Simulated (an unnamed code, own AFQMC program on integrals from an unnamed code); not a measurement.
# SiH4 (singlet): AFQMC on the coupled-cluster ladder at scale of all distances = 2.035, 6-31G, part 2 of 3

unnamed code, Gaussian basis, and an in-house AFQMC program on its integrals; all values are calculated; 6-31G, frozen cores. The steps go on from the part before.

## 11. CCSDT(Q) on RHF

File in.yaml:

```yaml
crystal:
  periodic: [false, false, false]
  atoms:
    - {symbol: Si, position_ang: [0.000000, 0.000000, 0.000000]}
    - {symbol: H, position_ang: [1.741655, 1.747546, 1.743650]}
    - {symbol: H, position_ang: [-1.749186, -1.738753, 1.744901]}
    - {symbol: H, position_ang: [-1.739376, 1.741013, -1.752439]}
    - {symbol: H, position_ang: [1.746907, -1.749806, -1.736113]}
basis:
  gaussian: {orbitals: 6-31G}
magnetization: {spin_polarized: false}
correlation: {method: ccsdt_q, electrons: outside_noble_gas}
```

Launch:

```
$ dft run in.yaml --threads 1 --pin off --events-out ev --progress --plain --max-ram 16896MiB --backend cuda --devices 0, --max-vram 18GiB
```

Output, cut to the lines that bear on the results:

```text
Functional definition: HF
  name "HF"
  cite "Fock, Z. Phys. 61, 126 (1930) doi:10.1007/BF01340294"
  parent pbe
[...]
445 factors; integrals over basis functions are off by at most 3.6e-8 eV
[...]
mean field -7905.95810728 eV, -290.5386015918 hartree, gradient 1.2e-6 eV, S^2 0.000000; 5 other end points of the search recorded, 0 dependent functions left out; unrestricted orbitals would lower it
[...]
determinant -7905.95810728 eV, -290.5386015918 hartree, with singles and doubles -7913.57310008 eV, -290.8184474156 hartree
[...]
second order -9.65107683 eV of doubles, -0.00000000 eV of singles
cycle   1  -5.45410248 eV  change    -2.3e0 eV  update   2.6e-1
[...]
cycle  74  -12.00050584 eV  change    1.4e-7 eV  update   1.1e-7
perturbative correction 1.53152247 eV, 0.0562824128 hartree
WARN: the results are in doubt because among natural orbitals the method converges to other amplitudes
WARN: the method's energy lies above the unrestricted determinant's, so it is not that of the lowest state
Total energy: -7913.72345578 eV, -290.8239728855 hartree
In doubt: among natural orbitals the method converges to other amplitudes
```

It took 15 s on 1 × NVIDIA H100 80GB HBM3 with 1 thread of AMD EPYC 7R13 (Zen 3), shared host; peak host memory 1.5 GiB.

From the report: correlation -10.4690 eV; T1 0.108; largest double amplitude 0.95. Mind the lines of doubt at the end of the log.

## 12. Phaseless AFQMC, CISD trial on RHF

It reads the integrals that the CCSD(T) run on this determinant wrote.

Launch:

```
$ afqmc ham --method phaseless --trial cisd --walkers 4000 --populations 20 --least-time 60 --time-step 0.005 --steps-per-block 50 --equilibration-blocks 40 --max-blocks 4000 --target-error 0.00034 --factor-cut 1e-05 --seed 6412 --release-times 0.24,0.51,0.99,1.62,2.4 --release-step 0.03 --release-every 3 --taylor-order 6
```

Output:

```text
orbitals 16  electrons 4 4  factors 81 of 268
reference energy -290.43923936 Eh
CCSD correlation -0.42207477 Eh in 24 cycles, weight of the determinant in the CISD state 0.3334
energy of the start -290.861330 Eh
 block  time / (1/Eh)  mean weight  energy / Eh
     1     0.250  0.9996  -290.841200
     2     0.500  0.9997  -290.828585
     3     0.750  0.9999  -290.821269
     4     1.000  1.0000  -290.816998
     5     1.250  0.9999  -290.815450
     6     1.500  0.9999  -290.815028
     7     1.750  0.9998  -290.815149
     8     2.000  0.9999  -290.815970
     9     2.250  0.9998  -290.818820
    10     2.500  0.9999  -290.817163
    19     4.750  0.9997  -290.825481
    28     7.000  1.0000  -290.830394
    37     9.250  1.0001  -290.834564
    46    11.500  0.9999  -290.825928
    55    13.750  1.0002  -290.834551
    64    16.000  0.9994  -290.824763
    73    18.250  1.0001  -290.828055
    82    20.500  0.9998  -290.823013
    91    22.750  1.0001  -290.836930
   100    25.000  0.9998  -290.824415
   109    27.250  1.0001  -290.828027
   118    29.500  1.0000  -290.830174
   127    31.750  1.0002  -290.828316
   136    34.000  1.0000  -290.819329
   145    36.250  1.0004  -290.830873
   154    38.500  0.9997  -290.829888
   163    40.750  1.0001  -290.830792
   172    43.000  0.9997  -290.829606
   181    45.250  0.9998  -290.827094
   190    47.500  1.0000  -290.824963
   199    49.750  1.0004  -290.830254
   208    52.000  1.0000  -290.830055
   217    54.250  1.0000  -290.831907
   226    56.500  0.9998  -290.831637
   235    58.750  0.9999  -290.831607
   244    61.000  0.9997  -290.824217
   253    63.250  0.9998  -290.835260
   262    65.500  1.0005  -290.831605
   271    67.750  0.9998  -290.833766
   280    70.000  1.0003  -290.829134
   289    72.250  1.0001  -290.836086
   298    74.500  1.0004  -290.831745
   307    76.750  1.0000  -290.835399
   316    79.000  1.0000  -290.831159
   325    81.250  1.0000  -290.832948
   334    83.500  1.0001  -290.832759
   343    85.750  0.9997  -290.832128
   352    88.000  1.0001  -290.826178
   361    90.250  1.0000  -290.829764
   370    92.500  0.9999  -290.833801
error from the spread of 20 populations
released: time / (1/Eh)  energy / Eh  error  mean overlap
  0.24  -290.833990  0.000421  1.0008
  0.51  -290.838200  0.000376  1.0030
  0.99  -290.843753  0.000365  1.0083
  1.62  -290.850357  0.000508  1.0184
  2.40  -290.855347  0.000618  1.0352
energy -290.830191 +/- 0.000337 Eh
```

Energy -7913.8927 ± 0.0092 eV. The run doesn't count as converged. Caveats: constraint bias not in the error; halves of the run differ; large difference.

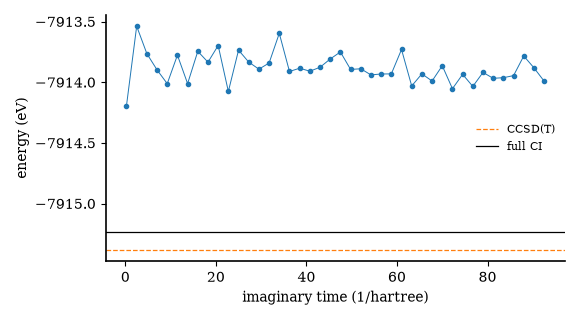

Block energies along the walk.

## 13. Phaseless AFQMC, single-determinant trial on RHF

It reads the integrals that the CCSD(T) run on this determinant wrote.

Launch:

```
$ afqmc ham --method phaseless --trial hf --walkers 4000 --populations 20 --least-time 40 --time-step 0.005 --steps-per-block 20 --equilibration-blocks 160 --max-blocks 4000 --target-error 0.0017000000000000001 --factor-cut 1e-05 --seed 896 --taylor-order 6
```

Output:

```text
orbitals 16  electrons 4 4  factors 81 of 268
reference energy -290.43923936 Eh
CCSD correlation -0.42207477 Eh in 24 cycles, weight of the determinant in the CISD state 0.3334
energy of the start -290.439239 Eh
 block  time / (1/Eh)  mean weight  energy / Eh
     1     0.100  1.0002  -290.455266
     2     0.200  1.0007  -290.469965
     3     0.300  1.0007  -290.483539
     4     0.400  1.0007  -290.497023
     5     0.500  1.0006  -290.509340
     6     0.600  1.0007  -290.520855
     7     0.700  1.0005  -290.532386
     8     0.800  1.0006  -290.542295
     9     0.900  1.0004  -290.551238
    10     1.000  1.0006  -290.561303
    13     1.300  1.0003  -290.586513
    25     2.500  1.0002  -290.645184
    37     3.700  1.0000  -290.679699
    49     4.900  1.0000  -290.688368
    61     6.100  1.0003  -290.687440
    73     7.300  1.0001  -290.685696
    85     8.500  0.9999  -290.686308
    97     9.700  0.9998  -290.701978
   109    10.900  1.0004  -290.691809
   121    12.100  1.0000  -290.696059
   133    13.300  0.9996  -290.689975
   145    14.500  0.9996  -290.686952
   157    15.700  0.9998  -290.694260
   169    16.900  1.0000  -290.698111
   181    18.100  1.0001  -290.694475
   193    19.300  0.9997  -290.698864
   205    20.500  0.9997  -290.697687
   217    21.700  1.0001  -290.714791
   229    22.900  0.9998  -290.684192
   241    24.100  0.9995  -290.685276
   253    25.300  1.0003  -290.688882
   265    26.500  1.0000  -290.685905
   277    27.700  1.0000  -290.694748
   289    28.900  1.0000  -290.695469
   301    30.100  1.0001  -290.700395
   313    31.300  0.9998  -290.695064
   325    32.500  1.0005  -290.694277
   337    33.700  1.0003  -290.687192
   349    34.900  1.0001  -290.694269
   361    36.100  0.9999  -290.681602
   373    37.300  1.0000  -290.707253
   385    38.500  1.0002  -290.691239
   397    39.700  1.0003  -290.679141
   409    40.900  1.0002  -290.694083
   421    42.100  0.9996  -290.674602
   433    43.300  0.9998  -290.663560
   445    44.500  1.0004  -290.690790
   457    45.700  0.9999  -290.684958
   469    46.900  1.0000  -290.687644
   481    48.100  0.9999  -290.677215
error from the spread of 20 populations
energy -290.690598 +/- 0.001669 Eh
```

Energy -7910.0941 ± 0.0454 eV. Caveats: constraint bias not in the error; large difference.

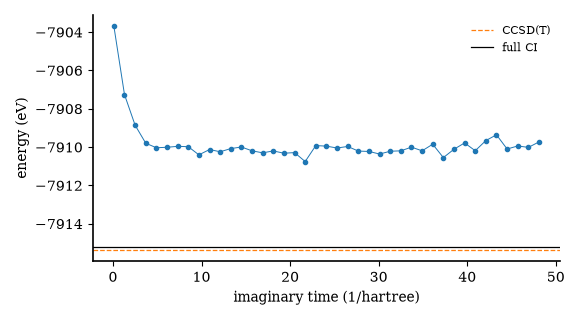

Block energies along the walk.

## 14. Phaseless AFQMC, CID trial on RHF (settings varied)

It reads the integrals that the CCSD(T) run on this determinant wrote.

Launch:

```
$ afqmc ham --method phaseless --trial cid --walkers 80 --populations 1 --least-time 40 --time-step 0.01 --steps-per-block 50 --equilibration-blocks 20 --max-blocks 40 --target-error 0.00136 --factor-cut 0.001 --seed 2988 --taylor-order 6
```

Output:

```text
orbitals 16  electrons 4 4  factors 55 of 268
reference energy -290.43923936 Eh
CCSD correlation -0.42221287 Eh in 24 cycles, weight of the determinant in the CISD state 0.3332
energy of the start -290.866248 Eh
 block  time / (1/Eh)  mean weight  energy / Eh
     1     0.500  0.9987  -290.824163
     2     1.000  0.9997  -290.805702
     3     1.500  1.0004  -290.796715
     4     2.000  0.9980  -290.807419
     5     2.500  1.0017  -290.809370
     6     3.000  0.9997  -290.823984
     7     3.500  1.0006  -290.843284
     8     4.000  1.0012  -290.817245
     9     4.500  0.9988  -290.810764
    10     5.000  0.9997  -290.819787
    11     5.500  1.0011  -290.812364
    12     6.000  1.0002  -290.821222
    13     6.500  0.9993  -290.837706
    14     7.000  1.0001  -290.844613
    15     7.500  1.0028  -290.809782
    16     8.000  1.0034  -290.804844
    17     8.500  1.0041  -290.835957
    18     9.000  1.0007  -290.825428
    19     9.500  0.9943  -290.819533
    20    10.000  0.9985  -290.797116
    21    10.500  0.9992  -290.850984
    22    11.000  1.0012  -290.804913
    23    11.500  1.0010  -290.831285
    24    12.000  1.0009  -290.838184
    25    12.500  1.0006  -290.830082
    26    13.000  1.0006  -290.863302
    27    13.500  1.0001  -290.854681
    28    14.000  1.0030  -290.907646
    29    14.500  0.9888  -290.895034
    30    15.000  0.9985  -290.836213
    31    15.500  1.0007  -290.835927
    32    16.000  0.9995  -290.840513
    33    16.500  0.9999  -290.834640
    34    17.000  1.0052  -290.865616
    35    17.500  0.9995  -290.856685
    36    18.000  0.9999  -290.864769
    37    18.500  1.0016  -290.824740
    38    19.000  1.0003  -290.842704
    39    19.500  0.9999  -290.835488
    40    20.000  0.9991  -290.811651
    41    20.500  0.9994  -290.854669
    42    21.000  0.9954  -290.802469
    43    21.500  1.0027  -290.835751
    44    22.000  1.0000  -290.828078
    45    22.500  0.9986  -290.836986
    46    23.000  1.0007  -290.811250
    47    23.500  1.0021  -290.818661
    48    24.000  1.0006  -290.833476
    49    24.500  1.0022  -290.843012
    50    25.000  1.0021  -290.846448
    51    25.500  0.9994  -290.846697
    52    26.000  1.0017  -290.913262
    53    26.500  1.0025  -290.874354
    54    27.000  1.0005  -290.884578
    55    27.500  1.0042  -290.917583
    56    28.000  1.0018  -290.869465
    57    28.500  0.9987  -290.834569
    58    29.000  0.9996  -290.807429
    59    29.500  1.0011  -290.830089
    60    30.000  1.0031  -290.871892
blocks merged  error / Eh  count
     1  0.004484  40
     2  0.005017  20
     4  0.006364  10
energy -290.847154 +/- 0.005017 Eh
```

Energy -7914.3542 ± 0.1365 eV. The run doesn't count as converged. Caveats: constraint bias not in the error; error not settled; error above the target; large difference.

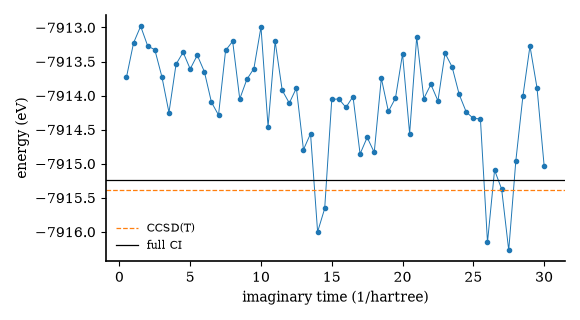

Block energies along the walk.

## 15. Phaseless AFQMC, CID trial on RHF (settings varied)

It reads the integrals that the CCSD(T) run on this determinant wrote.

Launch:

```
$ afqmc ham --method phaseless --trial cid --walkers 40 --populations 1 --least-time 40 --time-step 0.005 --steps-per-block 5 --equilibration-blocks 400 --max-blocks 1600 --target-error 0.00136 --factor-cut 1e-05 --seed 9729 --taylor-order 8
```

Output:

```text
orbitals 16  electrons 4 4  factors 81 of 268
reference energy -290.43923936 Eh
CCSD correlation -0.42207477 Eh in 24 cycles, weight of the determinant in the CISD state 0.3334
energy of the start -290.866099 Eh
 block  time / (1/Eh)  mean weight  energy / Eh
     1     0.025  1.0004  -290.863526
     2     0.050  1.0000  -290.860047
     3     0.075  0.9996  -290.854711
     4     0.100  0.9997  -290.853632
     5     0.125  0.9997  -290.850510
     6     0.150  1.0002  -290.849656
     7     0.175  0.9977  -290.844947
     8     0.200  0.9995  -290.838217
     9     0.225  0.9993  -290.835772
    10     0.250  0.9985  -290.835554
    38     0.950  0.9989  -290.815216
    75     1.875  1.0013  -290.812245
   112     2.800  0.9996  -290.830294
   149     3.725  1.0016  -290.823345
   186     4.650  1.0015  -290.818309
   223     5.575  1.0008  -290.839626
   260     6.500  0.9998  -290.885952
   297     7.425  0.9993  -290.826049
   334     8.350  1.0019  -290.820001
   371     9.275  1.0008  -290.837939
   408    10.200  1.0000  -290.832907
   445    11.125  1.0014  -290.812811
   482    12.050  0.9991  -290.807353
   519    12.975  1.0005  -290.807867
   556    13.900  0.9990  -290.843157
   593    14.825  1.0012  -290.846755
   630    15.750  0.9994  -290.800300
   667    16.675  0.9992  -290.853157
   704    17.600  0.9987  -290.816433
   741    18.525  1.0018  -290.844244
   778    19.450  0.9987  -290.797676
   815    20.375  1.0030  -290.815186
   852    21.300  1.0004  -290.800853
   889    22.225  0.9956  -290.750179
   926    23.150  0.9988  -290.805519
   963    24.075  0.9980  -290.824904
  1000    25.000  1.0009  -290.845084
  1037    25.925  0.9985  -290.827001
  1074    26.850  1.0000  -290.875495
  1111    27.775  0.9998  -290.828365
  1148    28.700  0.9998  -290.776853
  1185    29.625  0.9990  -290.820255
  1222    30.550  0.9989  -290.877585
  1259    31.475  1.0001  -290.806449
  1296    32.400  0.9993  -290.795433
  1333    33.325  0.9993  -290.839383
  1370    34.250  0.9995  -290.793305
  1407    35.175  1.0005  -290.764619
  1444    36.100  0.9984  -290.832242
blocks merged  error / Eh  count
     1  0.000879  1080
     2  0.001190  540
     4  0.001608  270
     8  0.002176  135
    16  0.002887  67
    32  0.003495  33
    64  0.003608  16
   128  0.004010  8
energy -290.822447 +/- 0.003608 Eh
```

Energy -7913.6819 ± 0.0982 eV. The run doesn't count as converged. Caveats: constraint bias not in the error; error not settled; error above the target; large difference.

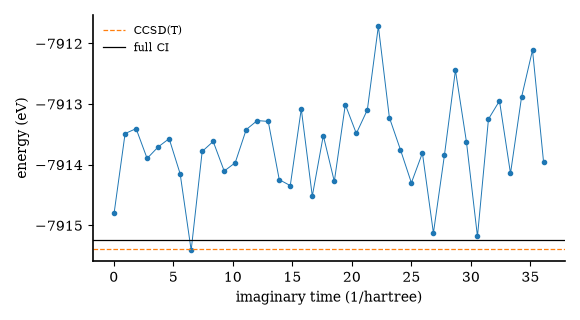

Block energies along the walk.

(Continued in part 3 of 3.)
